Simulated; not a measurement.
## LaTiO3 (Pm-3m): from the cell to its phonons

Aim: the vibrations of LaTiO3 (Pm-3m), their spectra, and whether the structure is stable.

Method: DFT PBEsol, scalar-relativistic, plane waves, PAW; PAW set soft_1.

### 1. The starting structure

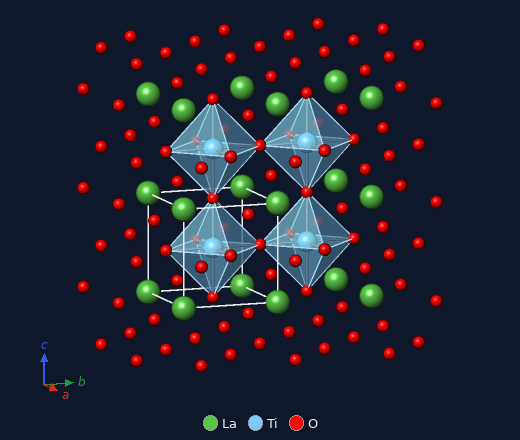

The starting structure, seen slightly off an axis (lanthanum green, titanium blue, oxygen red). 1×2×2 cells are drawn. Some periodic images of atoms are drawn too.

### 2. Bringing the structure to rest

The cell and atoms are relaxed, since residual forces and stress would shift the frequencies.

input.yaml reads:

```yaml
crystal:
  lattice:
    - [3.92, 0.0, 0.0]
    - [0.0, 3.92, 0.0]
    - [0.0, 0.0, 3.92]
  atoms:
    - { symbol: La, position: [0.0, 0.0, 0.0] }
    - { symbol: Ti, position: [0.5, 0.5, 0.5] }
    - { symbol: O, position: [0.5, 0.5, 0.0] }
    - { symbol: O, position: [0.0, 0.5, 0.5] }
    - { symbol: O, position: [0.5, 0.0, 0.5] }
kpoints:
  mp_grid: { grid: [10, 10, 10] }
hamiltonian:
  xc: pbesol
  pseudopotentials: { kind: paw, paw: { folder: soft_1 }, xc_functional: pbe }
scf:
  occupations: { method: gaussian, width: 0.1 }
output:
  forces: true
  stress: true
  eigenvalues: true
  write_density: true
  write_potential: true
  elf: true
  volumetric_format: npy
relax:
  adjacent_minimum: "off"
  f_tol: 0.005
  max_steps: 80
  cell: { stress_tol: 0.05 }
```

Run with:

```sh
> dft run input.yaml --threads 4 --pin off --max-ram 10240MiB --backend cpu --events-out ev --progress --plain --runs-dir out
```

Numbers of over 12 decimals in the logs are rounded to 6 here.

The program printed:

```text
Engine: dft, x86_64-unknown-linux-gnu
Pseudopotentials: kind: paw
Pseudopotential: La, paw, valence charge 11, recommended cutoff 420 eV (normal), soft_1/La.paw
Pseudopotential: Ti, paw, valence charge 12, recommended cutoff 420 eV (normal), soft_1/Ti.paw
Pseudopotential: O, paw, valence charge 6, recommended cutoff 420 eV (normal), soft_1/O.paw
Functional definition: PBEsol
  exchange = pbesol_x
  correlation = pbesol_c
Crystal: 5 atoms, lattice volume = 60.236 Å³
Basis set: ecut = 420 eV, 1189 PW (Γ), exchange–correlation on 54×54×54 points (8 copies of the dense FFT grid, shifted against one another)
Bands: 26, of which v1, the nominal top of the filled ones, is band 21 counted from 1 (20 counted from 0)
Symmetry: 48 space group operations
Space group: Pm-3m (ITA 221), of the structure as read, at distance tolerance 3.9e-5 Å
k-points: 56 of 1000
Non-local potential: La, projectors of the file, l = 0: 3, l = 1: 2, l = 2: 2, l = 3: 3
Non-local potential: Ti, projectors of the file, l = 0: 3, l = 1: 2, l = 2: 3, l = 3: 1
Non-local potential: O, projectors of the file, l = 0: 2, l = 1: 2, l = 2: 1
PAW form: soft (Blöchl's): semilocal exchange-correlation on the pseudo side does not see the compensation charge
PAW frozen core: La, regenerated for the run's functional, and the local potential with it (the file was generated under x = pbe(κ = 0.804, μ = 0.219515), c = pbe(β = 0.066725))
PAW frozen core: Ti, regenerated for the run's functional, and the local potential with it (the file was generated under x = pbe(κ = 0.804, μ = 0.219515), c = pbe(β = 0.066725))
PAW frozen core: O, regenerated for the run's functional, and the local potential with it (the file was generated under x = pbe(κ = 0.804, μ = 0.219515), c = pbe(β = 0.066725))
PAW one-centre angular grid: La, 590 points (default); XC on 64 Gauss nodes
PAW one-centre angular grid: Ti, 590 points (default); XC on 64 Gauss nodes
PAW one-centre angular grid: O, 110 points (default); XC on 64 Gauss nodes
Initial density: superposition of atomic densities (chi_scale 0.1, normalization cell, long waves kept (reshape's long-wave potential 0.00 eV rms))
Initial wavefunctions: pseudopotential atomic-orbital guess
Functional: x = pbesol(κ = 0.804, μ = 0.123457), c = pbesol(β = 0.046)
SCF iter   1: F=—  HF=-10326.911275 eV  |F-HF|=—  |Δ(HF+E_count)|=         —  Δρ=6.86e-2  dr2=2.62e0  ethr=3.10e-3  ⟨swp⟩=4.1  Hψ=5068  notcnv=0
preconditioner: auto → Kerker (q_TF=auto, 2.559 Å⁻¹)  [metal: Δε(μ)=0.004 eV  Ē_g=10.447 eV  σ=0.100 eV  W_gap=0.02  n_scr=18 (ndim 8)  ℏωp=26.6 eV  f_vac=0.000  D(μ)=4.48/eV (n_scr^D=56)]
SCF iter   2: F=—  HF=-10326.669095 eV  |F-HF|=—  |Δ(HF+E_count)|=   2.42e-1  Δρ=2.43e-2  dr2=3.68e-1  ethr=3.10e-3  ⟨swp⟩=2.3  Hψ=2755  notcnv=0
SCF iter   3: F=—  HF=-10326.688642 eV  |F-HF|=—  |Δ(HF+E_count)|=   1.95e-2  Δρ=1.14e-2  dr2=7.00e-2  ethr=8.97e-4  ⟨swp⟩=2.6  Hψ=2032  notcnv=0
SCF iter   4: F=—  HF=-10326.693072 eV  |F-HF|=—  |Δ(HF+E_count)|=   4.43e-3  Δρ=4.32e-3  dr2=1.25e-2  ethr=1.71e-4  ⟨swp⟩=2.2  Hψ=2448  notcnv=0
SCF iter   5: F=—  HF=-10326.692689 eV  |F-HF|=—  |Δ(HF+E_count)|=   3.83e-4  Δρ=1.20e-3  dr2=7.34e-4  ethr=3.05e-5  ⟨swp⟩=2.1  Hψ=2591  notcnv=0  defer=1
SCF iter   6: F=—  HF=-10326.693192 eV  |F-HF|=—  |Δ(HF+E_count)|=   5.03e-4  Δρ=3.30e-4  dr2=7.21e-5  ethr=1.79e-6  ⟨swp⟩=2.2  Hψ=2359  notcnv=0  defer=1
SCF iter   7: F=—  HF=-10326.692795 eV  |F-HF|=—  |Δ(HF+E_count)|=   3.97e-4  Δρ=8.32e-5  dr2=3.81e-6  ethr=1.76e-7  ⟨swp⟩=2.2  Hψ=2415  notcnv=0  defer=1
SCF iter   8: F=—  HF=-10326.692796 eV  |F-HF|=—  |Δ(HF+E_count)|=   9.18e-7  Δρ=1.44e-5  dr2=1.34e-7  ethr=9.30e-9  ⟨swp⟩=2.2  Hψ=2220  notcnv=0  defer=1
SCF iter   9: F=-10326.692796 eV  HF=-10326.692796 eV  |F-HF|=1.02e-8  |Δ(HF+E_count)|=   4.49e-9  Δρ=3.53e-6  dr2=1.26e-8  ethr=2.44e-10  ⟨swp⟩=11.5  Hψ=11118  notcnv=0
SCF 1 converged in 9 iterations: F = -10326.692796 eV  dr2 = 1.26e-8
  greatest PAW one-centre occupation: 0.998 electrons in one spin orbital (limit 2), on the Ti atom at site 1 (counted from 0), in its partial waves of l = 0
relax step   1: F+E_penalty+E_count = -10326.69279599 eV  Δ(F+E_penalty+E_count) = +0.000e0 eV  max|allowed force component| = 1.427e-29 eV/Å  Δτ_max = 0.0000 Å  P = -2.062 GPa  Ω = 60.236 Å³  (9 SCF iters, dr2 threshold 1.00e-7 eV, accepted)
Crystal: 5 atoms, lattice volume = 59.603 Å³
Initial density: handed on by an earlier stage of this run
Initial wavefunctions: those handed on with the density
iter 1 solved again at ethr=1.50e-6 eV; its pass at ethr=3.10e-3 eV (dr2=6.14e-4 eV) is discarded
SCF iter   1: F=—  HF=-10326.698806 eV  |F-HF|=—  |Δ(HF+E_count)|=         —  Δρ=1.14e-3  dr2=5.24e-4  ethr=1.50e-6  ⟨swp⟩=2.1  Hψ=9740  notcnv=0
preconditioner: auto → Kerker (q_TF=auto, 2.563 Å⁻¹)  [metal: Δε(μ)=0.014 eV  Ē_g=11.588 eV  σ=0.100 eV  W_gap=0.08  n_scr=18 (ndim 8)  ℏωp=26.8 eV  f_vac=0.000  D(μ)=2.84/eV (n_scr^D=26)]
SCF iter   2: F=—  HF=-10326.698719 eV  |F-HF|=—  |Δ(HF+E_count)|=   8.68e-5  Δρ=3.39e-4  dr2=4.43e-5  ethr=1.28e-6  ⟨swp⟩=2.0  Hψ=2120  notcnv=0
SCF iter   3: F=—  HF=-10326.698322 eV  |F-HF|=—  |Δ(HF+E_count)|=   3.97e-4  Δρ=1.62e-4  dr2=1.04e-5  ethr=1.08e-7  ⟨swp⟩=2.8  Hψ=2569  notcnv=0
SCF iter   4: F=—  HF=-10326.698321 eV  |F-HF|=—  |Δ(HF+E_count)|=   1.38e-7  Δρ=6.35e-5  dr2=2.85e-6  ethr=2.55e-8  ⟨swp⟩=2.8  Hψ=2431  notcnv=0
SCF iter   5: F=-10326.698321 eV  HF=-10326.698321 eV  |F-HF|=1.51e-7  |Δ(HF+E_count)|=   1.15e-7  Δρ=2.74e-5  dr2=4.44e-7  ethr=1.22e-9  ⟨swp⟩=8.8  Hψ=11517  notcnv=0
SCF 2 converged in 5 iterations: F = -10326.698321 eV  dr2 = 4.44e-7
relax step   2: F+E_penalty+E_count = -10326.69832120 eV  Δ(F+E_penalty+E_count) = -5.525e-3 eV  max|allowed force component| = 6.705e-30 eV/Å  Δτ_max = 0.0000 Å  P = +0.054 GPa  Ω = 59.603 Å³  energy of the carried Pulay correction = +1.521e-3 eV  (5 SCF iters, dr2 threshold 5.00e-7 eV, accepted)
Crystal: 5 atoms, lattice volume = 59.619 Å³
iter 1 solved again at ethr=2.93e-9 eV; its pass at ethr=3.10e-3 eV (dr2=1.20e-6 eV) is discarded
SCF iter   1: F=—  HF=-10326.698681 eV  |F-HF|=—  |Δ(HF+E_count)|=         —  Δρ=4.04e-5  dr2=9.56e-7  ethr=2.93e-9  ⟨swp⟩=2.2  Hψ=9623  notcnv=0
preconditioner: auto → Kerker (q_TF=auto, 2.563 Å⁻¹)  [metal: Δε(μ)=0.014 eV  Ē_g=11.578 eV  σ=0.100 eV  W_gap=0.08  n_scr=18 (ndim 8)  ℏωp=26.8 eV  f_vac=0.000  D(μ)=2.84/eV (n_scr^D=26)]
SCF iter   2: F=—  HF=-10326.698285 eV  |F-HF|=—  |Δ(HF+E_count)|=   3.96e-4  Δρ=2.08e-5  dr2=1.51e-7  ethr=2.33e-9  ⟨swp⟩=2.4  Hψ=2647  notcnv=0
SCF iter   3: F=—  HF=-10326.698285 eV  |F-HF|=—  |Δ(HF+E_count)|=   6.16e-9  Δρ=1.13e-5  dr2=4.02e-8  ethr=3.69e-10  ⟨swp⟩=2.0  Hψ=1955  notcnv=0
SCF iter   4: F=—  HF=-10326.698285 eV  |F-HF|=—  |Δ(HF+E_count)|=   8.88e-9  Δρ=4.72e-6  dr2=9.96e-9  ethr=9.82e-11  ⟨swp⟩=2.6  Hψ=2323  notcnv=0
SCF iter   5: F=-10326.698285 eV  HF=-10326.698285 eV  |F-HF|=4.66e-10  |Δ(HF+E_count)|=   2.79e-9  Δρ=1.64e-6  dr2=1.32e-9  ethr=1.79e-11  ⟨swp⟩=7.3  Hψ=8291  notcnv=0
SCF 3 converged in 5 iterations: F = -10326.698285 eV  dr2 = 1.32e-9
relax step   3: F+E_penalty+E_count = -10326.69828535 eV  Δ(F+E_penalty+E_count) = +3.585e-5 eV  max|allowed force component| = 2.544e-30 eV/Å  Δτ_max = 0.0000 Å  P = -0.001 GPa  Ω = 59.619 Å³  energy of the carried Pulay correction = +1.482e-3 eV  (5 SCF iters, dr2 threshold 7.35e-9 eV, accepted)
Initial wavefunctions: pseudopotential atomic-orbital guess (no wavefunctions were taken with the density)
iter 1 solved again at ethr=6.70e-8 eV; its pass at ethr=3.10e-3 eV (dr2=2.75e-5 eV) is discarded
SCF iter   1: F=—  HF=-10326.697193 eV  |F-HF|=—  |Δ(HF+E_count)|=         —  Δρ=7.06e-5  dr2=4.39e-7  ethr=6.70e-8  ⟨swp⟩=4.0  Hψ=10353  notcnv=0
preconditioner: auto → Kerker (q_TF=auto, 2.563 Å⁻¹)  [metal: Δε(μ)=0.014 eV  Ē_g=11.579 eV  σ=0.100 eV  W_gap=0.08  n_scr=18 (ndim 8)  ℏωp=26.8 eV  f_vac=0.000  D(μ)=2.84/eV (n_scr^D=26)]
SCF iter   2: F=—  HF=-10326.696799 eV  |F-HF|=—  |Δ(HF+E_count)|=   3.94e-4  Δρ=3.64e-5  dr2=1.08e-7  ethr=1.07e-9  ⟨swp⟩=3.0  Hψ=3067  notcnv=0
SCF iter   3: F=—  HF=-10326.696799 eV  |F-HF|=—  |Δ(HF+E_count)|=   1.42e-7  Δρ=1.05e-5  dr2=3.53e-8  ethr=2.63e-10  ⟨swp⟩=2.0  Hψ=2319  notcnv=0
SCF iter   4: F=—  HF=-10326.696799 eV  |F-HF|=—  |Δ(HF+E_count)|=   3.72e-9  Δρ=3.56e-6  dr2=4.23e-9  ethr=8.61e-11  ⟨swp⟩=2.2  Hψ=2332  notcnv=0
SCF iter   5: F=—  HF=-10326.696799 eV  |F-HF|=—  |Δ(HF+E_count)|=  1.82e-12  Δρ=8.45e-7  dr2=1.67e-10  ethr=1.03e-11  ⟨swp⟩=2.1  Hψ=2022  notcnv=0
SCF iter   6: F=-10326.696799 eV  HF=-10326.696799 eV  |F-HF|=1.82e-12  |Δ(HF+E_count)|=  3.09e-11  Δρ=1.54e-7  dr2=1.42e-11  ethr=1.00e-12  ⟨swp⟩=6.3  Hψ=7044  notcnv=0
SCF 4 converged in 6 iterations: F = -10326.696799 eV  dr2 = 1.42e-11
relax step   4: F+E_penalty+E_count = -10326.69679890 eV  Δ(F+E_penalty+E_count) = +1.486e-3 eV  max|allowed force component| = 3.892e-30 eV/Å  Δτ_max = 0.0000 Å  P = -0.044 GPa  Ω = 59.619 Å³  stress off target by 4.37e-2 GPa  SCF on the basis re-selected at this cell (its energy is not comparable with the rows above)  (6 SCF iters)
basis re-selected at this cell: Δ(F+E_penalty+E_count) = +1.486e-3 eV, ΔP = -0.043 GPa vs the last step (what re-selecting the basis moved, of the pressure what is left beyond the Pulay correction that the steps carried, after the strain that the cell walked since its last selection, with what the two solves' SCF thresholds leave and, on support functions, any second-order correction that the steps lacked; it is no m [...]
SCF converged after 6 iterations
Free energy (F): -10326.696799 eV
Harris-Foulkes:  -10326.696799 eV  (|F-HF|=1.82e-12)
Internal energy: -10326.682590 eV  (E = F + TS)
E sigma→0 (E₀):  -10326.689694 eV
Entropy (-TS):   -0.014209 eV (-2.842 meV/atom)
Fermi energy:    15.361853 eV
--- Per-component energies (eV) ---
  E_band       = -91.305710
  E_kinetic    = 973.840811
  E_local      = -2063.158184  (includes V_loc(G=0)·N_el)
  E_nonlocal   = 310.079774
  E_hartree    = 815.997289
  E_xc         = -471.999249
  E_vxc        = -565.758502  (∫ρ·V_xc dr)
  E_paw        = -6817.786025  (= ΣΔE_a)
  E_vpaw       = -378.306323  (= ΣTr[D̂ρ^β])
  E_aug_tail   = 0.002254  (compensation charges beyond the density's cutoff)
  E_ewald      = -3074.073543
  E_core_change = 0.414284  (= ΣΔE_core)
  E_smearing   = -0.014209  (= −TS)
  E_closure    = -0.000000  (closes the sum)
  Σ components = -10326.696799   (vs F -10326.696799, Δ=0.00e0)
--- Forces (eV/Å), atoms counted from 1 ---
  atom   1  La     0.00000000     0.00000000     0.00000000
  atom   2  Ti     0.00000000     0.00000000     0.00000000
  atom   3  O      0.00000000    -0.00000000     0.00000000
  atom   4  O      0.00000000     0.00000000     0.00000000
  atom   5  O     -0.00000000     0.00000000     0.00000000
  max |Σ_I F_I| component: 1.42e-29 eV/Å
--- Stress (GPa, compression-positive) ---
       -0.043693       0.000000      -0.000000
        0.000000      -0.043693       0.000000
       -0.000000       0.000000      -0.043693
  P = ⅓ Tr σ = -0.0437 GPa (-0.437 kbar)
--- Band table (eV; the first three rows and the last of 56) ---
  k-point 0: bands = [... 17 lower, 11.6176, 11.6176, 11.6176, 14.5117, 14.5117, 14.5117, 15.1134, 15.1134, ... 1 higher]
  k-point 1: bands = [... 17 lower, 11.3140, 11.5554, 11.5554, 14.5323, 14.7372, 14.7372, 15.2602, 15.3092, ... 1 higher]
  k-point 2: bands = [... 17 lower, 10.6347, 11.4182, 11.4182, 14.5867, 15.2762, 15.2762, 15.6199, 15.7683, ... 1 higher]
  k-point 55: bands = [... 17 lower, 11.5529, 11.5529, 11.5529, 16.2595, 16.2595, 16.2595, 16.5774, 16.7795, ... 1 higher]
--- Relaxed structure (3 steps of the walk, 3 accepted, 1 SCFs on fresh bases) ---
  F+E_penalty+E_count = -10326.69679890 eV   max|allowed force component| = 3.892e-30 eV/Å   (the final SCF, on the basis selected at the relaxed cell)
  cell:  # Å, volume = 59.6193 Å³
    - [3.906569, 0, 0]
    - [0, 3.906569, 0.0]
    - [0, 0.0, 3.906569]
  atoms:
    - { symbol: La, position: [0, 0, 0] }
    - { symbol: Ti, position: [0.5, 0.5, 0.5] }
    - { symbol: O, position: [0.5, 0.5, 0] }
    - { symbol: O, position: [0, 0.5, 0.5] }
    - { symbol: O, position: [0.5, 0, 0.5] }
```

It took 3.9 s on 4 threads of Intel Xeon 6975P-C (Granite Rapids), shared host; peak memory 0.51 GiB.

This run has no spin polarisation although its electron count is odd.

Relaxation path:

| step | energy less that of the first step (eV) | largest force component (eV/Å) | pressure (GPa) | volume (Å³) |
| --- | --- | --- | --- | --- |
| 1 | 0.0000 | 0.0000 | -2.06 | 60.24 |
| 2 | -0.0055 | 0.0000 | 0.05 | 59.60 |
| 3 | -0.0055 | 0.0000 | 0.00 | 59.62 |
| 4* | -0.0040 | 0.0000 | -0.04 | 59.62 |

Relaxation steps marked * repeat the geometry before them on a plane-wave basis chosen anew for their cell, so energy and pressure can jump there.

Forces are held to the 48 operations that the run works with; a distortion that breaks them can't arise in this run.

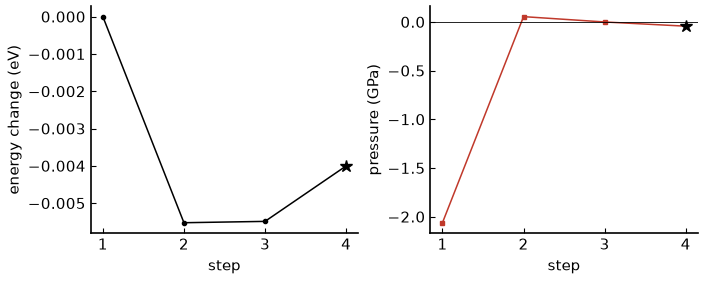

Energy and pressure along the relaxation. Stars mark steps on a basis chosen anew.

| conventional cell, symmetrised | before | after | change |
| --- | --- | --- | --- |
| a (Å) | 3.920 | 3.907 | -0.3 % |
| b (Å) | 3.920 | 3.907 | -0.3 % |
| c (Å) | 3.920 | 3.907 | -0.3 % |
| volume (Å³/atom) | 12.05 | 11.92 | -1.0 % |

The relaxed structure:

```xyz
5
Lattice="3.9066 0.0000 0.0000 0.0000 3.9066 0.0000 0.0000 0.0000 3.9066" Properties=species:S:1:pos:R:3 pbc="T T T"
La    0.0000    0.0000    0.0000
Ti    1.9533    1.9533    1.9533
O     1.9533    1.9533    0.0000
O     0.0000    1.9533    1.9533
O     1.9533    0.0000    1.9533
```

This step gave:

```
pressure          : -0.04369 GPa
volume per atom   : 11.92 Å³
gap on the k-mesh : 0 eV
```

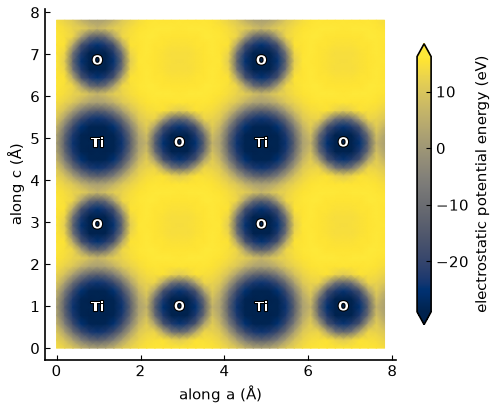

Electrostatic potential energy in the ac plane at fractional y = 0.500, with atoms of Ti and O within 0.2 Å of it. With pseudopotentials it is smooth inside the atoms' cores, unlike the true potential. The map starts off the cell's origin, so that atoms lie inside it.

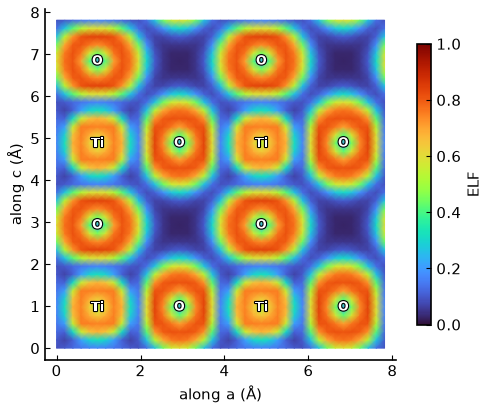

ELF in the ac plane at fractional y = 0.500, with atoms of Ti and O within 0.2 Å of it. It is the smooth field of the valence electrons, not physical close to the nuclei. The map starts off the cell's origin, so that atoms lie inside it.

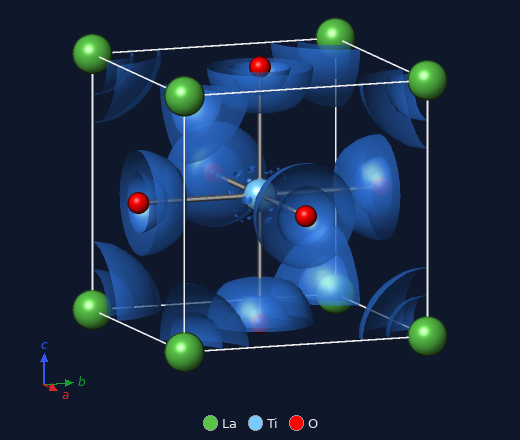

Surface of ELF = 0.76.

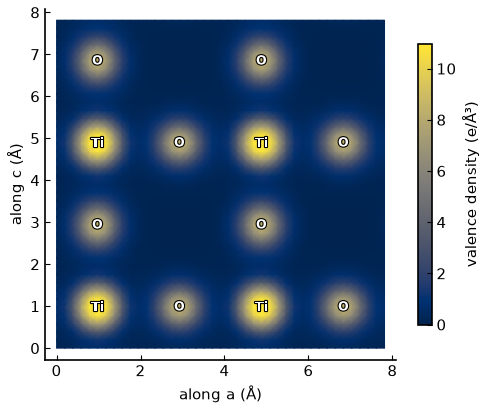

Valence density in the ac plane at fractional y = 0.500, with atoms of Ti and O within 0.2 Å of it. It is the smooth field of the valence electrons, not physical close to the nuclei. The map starts off the cell's origin, so that atoms lie inside it.

In this step the volume went from 12.05 to 11.92 Å³/atom.

### 3. Relaxing to small forces for the phonons

Phonons need a cell at rest on their own settings, so the relaxation is repeated with tight tolerances on forces and stress, using the mesh and the filling of the phonon run that follows.

input.yaml reads:

```yaml
crystal:
  lattice:
    - [3.9065692113, 0.0, 0.0]
    - [0.0, 3.9065692113, 0.0]
    - [0.0, 0.0, 3.9065692113]
  atoms:
    - { symbol: La, position: [0.0, 0.0, 0.0] }
    - { symbol: Ti, position: [0.5, 0.5, 0.5] }
    - { symbol: O, position: [0.5, 0.5, 0.0] }
    - { symbol: O, position: [0.0, 0.5, 0.5] }
    - { symbol: O, position: [0.5, 0.0, 0.5] }
kpoints:
  mp_grid: { grid: [12, 12, 12] }
hamiltonian:
  xc: pbesol
  pseudopotentials: { kind: paw, paw: { folder: soft_1 }, xc_functional: pbe }
scf:
  occupations: { method: methfessel_paxton, width: 0.2 }
output:
  forces: true
  stress: true
  eigenvalues: true
relax:
  adjacent_minimum: "off"
  f_tol: 0.001
  max_steps: 60
  cell: { stress_tol: 0.01 }
```

The program printed:

```text
[...]
Crystal: 5 atoms, lattice volume = 59.619 Å³
Basis set: ecut = 420 eV, 1189 PW (Γ), exchange–correlation on 54×54×54 points (8 copies of the dense FFT grid, shifted against one another)
Bands: 26, of which v1, the nominal top of the filled ones, is band 21 counted from 1 (20 counted from 0)
Symmetry: 48 space group operations
[...]
k-points: 84 of 1728
[...]
--- Relaxed structure (2 steps of the walk, 2 accepted, 1 SCFs on fresh bases) ---
[...]
cell:  # Å, volume = 59.5849 Å³
    - [3.905819, 0, 0]
    - [0, 3.905819, 0]
    - [0, 0, 3.905819]
  atoms:
    - { symbol: La, position: [0, 0, 0] }
    - { symbol: Ti, position: [0.5, 0.5, 0.5] }
    - { symbol: O, position: [0.5, 0.5, 0] }
    - { symbol: O, position: [0, 0.5, 0.5] }
    - { symbol: O, position: [0.5, 0, 0.5] }
[key lines of the parts left out:]
SCF converged after 7 iterations
Free energy (F): -10326.699807 eV
Fermi energy:    15.390272 eV
P = ⅓ Tr σ = -0.0006 GPa (-0.006 kbar)
```

Elapsed: 4.4 s, on 4 threads; peak memory 0.52 GiB.

Little changed from the start: no atom moved by 0.005 Å and no cell edge by 0.1 %.

Numbers from this step:

```
pressure : -5.52e-4 GPa
```

The forces vanish by symmetry and the pressure is -0.001 GPa, within the tolerances set. The cell now holds 11.92 Å³/atom.

(Continued in part 2 of 2.)

[Logs are printed without paths, hosts, clocks, repeated set-up lines and the standing remarks that a program may print on its own settings, such as how far it seeks lower states.]

[Hosts, paths, dates, database ids (printed as entryN), source tags and the programs' standing remarks are cut or masked in the printed files.]
